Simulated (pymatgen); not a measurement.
# Diffraction lines of EuCo₂P₂

EuCo₂P₂ is tetragonal, space group I4/mmm (No. 139). What is shown is a simulation from the crystal structure: Cr Kα radiation (2.2910 Å), from 5° to 90°, kinematic theory, B factors of 0.3 to 0.6 Å². Lines under 0.5 % of the strongest are left out.

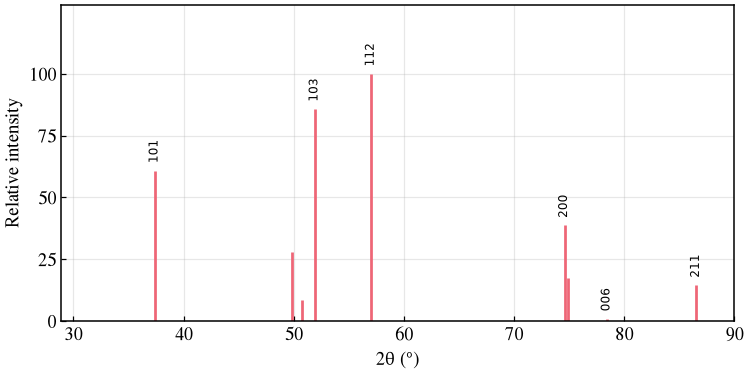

## Questions

1. What d belongs to the highest line, at 2θ = 57.04°?
2. Where would the line at 49.86° stand with Co Kα radiation (1.79026 Å)?
3. (200) stands at 74.58° and (004) at 49.86°. What are a and c of this tetragonal cell?

## Answers

1. d = λ / (2 sin θ) = 2.2910 / (2 × sin 28.520°) = 2.399 Å; the planes are (112).
2. The spacing stays at 2.717 Å, so sin θ = 1.79026 / (2 × 2.717) = 0.3293 and 2θ = 38.5°.
3. (200) gives a = d√(h² + k²) = 1.891 × 2.000 = 3.78 Å; (004) gives c = 4d = 4 × 2.717 = 10.87 Å.

The run (pymatgen, X-ray powder pattern, EuCo2P2) took 1.8 s on 1 thread of Intel Xeon Platinum 8259CL at 2.50GHz (Skylake/Cascade Lake), shared host.
